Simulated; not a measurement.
**The first electron to leave Os¹¹⁺**

Aim: remove one electron from each of the outer sub-shells of Os¹¹⁺ ([Kr] 4d10 4f14 5s2 5p(1/2: 2, 3/2: 1)) in turn, let the ion relax, and find the cheapest removal. The parent's configuration is the lowest that an earlier search found at this level.

Program: a radial shooting solver on a logarithmic mesh, Libxc functionals. Level of theory: Dirac Kohn-Sham, PBE, spin-unpolarised, spherical densities, finite nucleus. These are calculated values, not measurements, unless marked.

3 further runs of the same task are left out: 3 set aside as unsound or not needed.

## 1. The system

| Quantity | Value |
| --- | --- |
| element | osmium (Z = 76) |
| charge | +11 |
| electrons | 65 |
| configuration | [Kr] 4d10 4f14 5s2 5p(1/2: 2, 3/2: 1) |
| nuclear rms radius | 5.4126 fm |

In the logs a row gives level, spin channel, occupation and eigenvalue; Etot, Ekin, Encl (electron-nucleus), Eh (Hartree) and Exc are energies, all in hartree; err is the last residual, it the number of iterations.

A shell typed twice in an input gives the lower j, then the higher j.

## 2. The parent, Os¹¹⁺

The parent was computed earlier with the same settings: E = -17242.908099 hartree. Its outer levels (eV):

```tsv
level	occupation	energy (eV)
4p3/2	4	-638.07
4d3/2	4	-469.59
4d5/2	6	-454.98
5s1/2	2	-268.96
4f5/2	6	-240.77
4f7/2	8	-237.86
5p1/2	2	-234.35
5p3/2	1	-218.63
```

## 3. Remove 5p3/2: [Kr] 4d10 4f14 5s2 5p(1/2: 2, 3/2: 0)

The run's settings:

```text
Z 76
configuration [Kr] 4d10 4f14 5s2 5p2 5p0
relativity Dirac
functional pbe,pbe
spin unpolarised
j_filling energy
nucleus finite rms 5.4126 fm
c 137.035999084
```

Standard output:

```text
1s1/2   1   2.0000       -2717.90379362
2s1/2   1   2.0000        -479.69031481
2p1/2   1   2.0000        -459.73443999
2p3/2   1   4.0000        -403.45158937
3s1/2   1   2.0000        -117.67686906
3p1/2   1   2.0000        -108.72479466
3p3/2   1   4.0000         -96.44339632
3d3/2   1   4.0000         -81.41593214
3d5/2   1   6.0000         -78.75347445
4s1/2   1   2.0000         -31.01478477
4p1/2   1   2.0000         -27.24931666
4p3/2   1   4.0000         -24.35913285
4d3/2   1   4.0000         -18.16580988
4d5/2   1   6.0000         -17.62786489
4f5/2   1   6.0000          -9.74553257
4f7/2   1   8.0000          -9.63761277
5s1/2   1   2.0000         -10.69209000
5p1/2   1   2.0000          -9.40196433
5p3/2   1   0.0000          -8.80215258
Etot -17234.490902634836
Ekin 19559.408893623295
Encl -42664.41006659549
Eh 6203.847585324673
Exc -333.3373149873121
err 5.443255945761305e-10
it 15
```

E − E(parent) = 229.04 eV.

## 4. Remove 5p1/2: [Kr] 4d10 4f14 5s2 5p(1/2: 1, 3/2: 1)

Changes since step 3:

```diff
@@ -1,3 +1,3 @@
 Z 76
-configuration [Kr] 4d10 4f14 5s2 5p2 5p0
+configuration [Kr] 4d10 4f14 5s2 5p1 5p1
 relativity Dirac
```

Standard output:

```text
1s1/2   1   2.0000       -2717.96203513
2s1/2   1   2.0000        -479.73660547
2p1/2   1   2.0000        -459.78164984
2p3/2   1   4.0000        -403.49785135
3s1/2   1   2.0000        -117.71894350
3p1/2   1   2.0000        -108.76706298
3p3/2   1   4.0000         -96.48532039
3d3/2   1   4.0000         -81.45801927
3d5/2   1   6.0000         -78.79545811
4s1/2   1   2.0000         -31.05545305
4p1/2   1   2.0000         -27.28988017
4p3/2   1   4.0000         -24.39951057
4d3/2   1   4.0000         -18.20564365
4d5/2   1   6.0000         -17.66756063
4f5/2   1   6.0000          -9.78350872
4f7/2   1   8.0000          -9.67546660
5s1/2   1   2.0000         -10.71772062
5p1/2   1   1.0000          -9.42597405
5p3/2   1   1.0000          -8.82426188
Etot -17233.890139642073
Ekin 19557.315776732692
Encl -42659.16552298003
Eh 6201.224346228715
Exc -333.26473962344863
err 5.495793510060497e-10
it 15
```

E − E(parent) = 245.39 eV.

## 5. Remove 4f7/2: [Kr] 4d10 4f(5/2: 6, 7/2: 7) 5s2 5p(1/2: 2, 3/2: 1)

Changes since step 4:

```diff
@@ -1,3 +1,3 @@
 Z 76
-configuration [Kr] 4d10 4f14 5s2 5p1 5p1
+configuration [Kr] 4d10 4f6 4f7 5s2 5p2 5p1
 relativity Dirac
```

Standard output:

```text
1s1/2   1   2.0000       -2718.26663118
2s1/2   1   2.0000        -480.11899671
2p1/2   1   2.0000        -460.14894415
2p3/2   1   4.0000        -403.87495256
3s1/2   1   2.0000        -118.17793113
3p1/2   1   2.0000        -109.22194535
3p3/2   1   4.0000         -96.94375566
3d3/2   1   4.0000         -81.90974796
3d5/2   1   6.0000         -79.24900398
4s1/2   1   2.0000         -31.44792453
4p1/2   1   2.0000         -27.67864481
4p3/2   1   4.0000         -24.76848025
4d3/2   1   4.0000         -18.56684942
4d5/2   1   6.0000         -18.02245693
4f5/2   1   6.0000         -10.12586651
4f7/2   1   7.0000         -10.01454691
5s1/2   1   2.0000         -10.85622368
5p1/2   1   2.0000          -9.55124990
5p3/2   1   1.0000          -8.93543804
Etot -17233.534862358036
Ekin 19559.480737002854
Encl -42637.86000415365
Eh 6177.408125601087
Exc -332.56372080832926
err 6.568310372568789e-10
it 15
```

E − E(parent) = 255.06 eV.

## 6. Remove 4f5/2: [Kr] 4d10 4f(5/2: 5, 7/2: 8) 5s2 5p(1/2: 2, 3/2: 1)

Changes since step 5:

```diff
@@ -1,3 +1,3 @@
 Z 76
-configuration [Kr] 4d10 4f6 4f7 5s2 5p2 5p1
+configuration [Kr] 4d10 4f5 4f8 5s2 5p2 5p1
 relativity Dirac
```

Standard output:

```text
1s1/2   1   2.0000       -2718.27892872
2s1/2   1   2.0000        -480.13208377
2p1/2   1   2.0000        -460.16187222
2p3/2   1   4.0000        -403.88797462
3s1/2   1   2.0000        -118.18977852
3p1/2   1   2.0000        -109.23400203
3p3/2   1   4.0000         -96.95541716
3d3/2   1   4.0000         -81.92206986
3d5/2   1   6.0000         -79.26123622
4s1/2   1   2.0000         -31.45332856
4p1/2   1   2.0000         -27.68400590
4p3/2   1   4.0000         -24.77324957
4d3/2   1   4.0000         -18.57154482
4d5/2   1   6.0000         -18.02698349
4f5/2   1   5.0000         -10.13031513
4f7/2   1   8.0000         -10.01890588
5s1/2   1   2.0000         -10.85736859
5p1/2   1   2.0000          -9.55228277
5p3/2   1   1.0000          -8.93634860
Etot -17233.423497938176
Ekin 19559.16291916711
Encl -42636.94597945822
Eh 6176.908247381348
Exc -332.5486850284123
err 6.582712782550333e-10
it 15
```

E − E(parent) = 258.09 eV.

## 7. All runs together

```tsv
case	final configuration	Δ-SCF (eV)	−ε of the level emptied (eV)
remove 5p3/2	[Kr] 4d10 4f14 5s2 5p(1/2: 2, 3/2: 0)	229.04	218.63
remove 5p1/2	[Kr] 4d10 4f14 5s2 5p(1/2: 1, 3/2: 1)	245.39	234.35
remove 4f7/2	[Kr] 4d10 4f(5/2: 6, 7/2: 7) 5s2 5p(1/2: 2, 3/2: 1)	255.06	237.86
remove 4f5/2	[Kr] 4d10 4f(5/2: 5, 7/2: 8) 5s2 5p(1/2: 2, 3/2: 1)	258.09	240.77
```

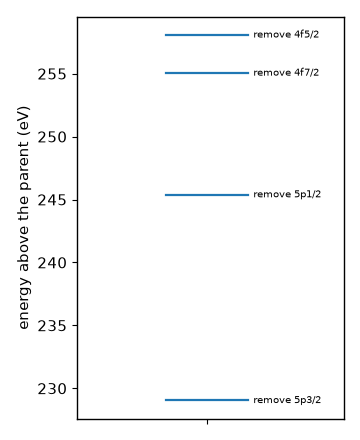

Cost of each removal (blue) and rearrangement (red).

What this shows: The 5p3/2 electron leaves first, at 229.04 eV; the next cheapest, 5p1/2, costs 245.39 eV. 5p3/2 is also the highest occupied level of the parent. NIST lists 235 eV (theoretical), between the same two configurations. Spin polarisation and multiplet splitting are left out, so open shells lie too high by an amount that depends on their filling.

Run times: 5 timed runs behind this took 0.15 to 0.16 s of wall time each (median 0.16 s), on one thread (processor not recorded).
